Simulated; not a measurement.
# Na₂S: does the functional matter for S of electrons?

Na₂S, cubic, space group Fm3̄m (No. 225), a = 6.547 Å. The same cell, computed in Quantum ESPRESSO with LDA and PBE; rigid bands, constant relaxation time.

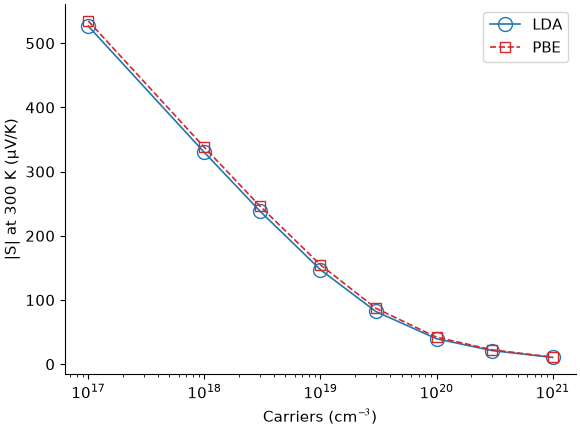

| functional | gap (eV) | |S| at 10²⁰ cm⁻³ (µV/K) |
| --- | --- | --- |
| LDA | 2.23 | 40 |
| PBE | 2.48 | 42 |

The gap ranges from 2.23 to 2.48 eV, but |S| of electrons at 10²⁰ cm⁻³ differs by only 2 µV/K: with one kind of carrier S depends on the shape of its own band edge, not on the gap.

Measured cost of this study's runs, whether or not they are used above (Quantum ESPRESSO's pw.x, Na2S, 3 atoms, cutoff 88 Ry), all on 4 MPI ranks of Intel Xeon Platinum 8559C (Emerald Rapids), shared host:

| run | level | k-mesh | dense mesh | wall time |
| --- | --- | --- | --- | --- |
| SCF | LDA | 8×8×8 | – | 10 s |
| states at fixed density | LDA | 14×14×14 | 14×14×14 | 20 s |
| bands at fixed density | LDA | – | – | 15 s |
| SCF | PBE | 8×8×8 | – | 11 s |
| states at fixed density | PBE | 14×14×14 | 14×14×14 | 20 s |
| bands at fixed density | PBE | – | – | 16 s |

Each time is that of one step. Some steps read the files of earlier runs, which need not all be listed here.

[This study's Quantum ESPRESSO runs used version 7.5.]
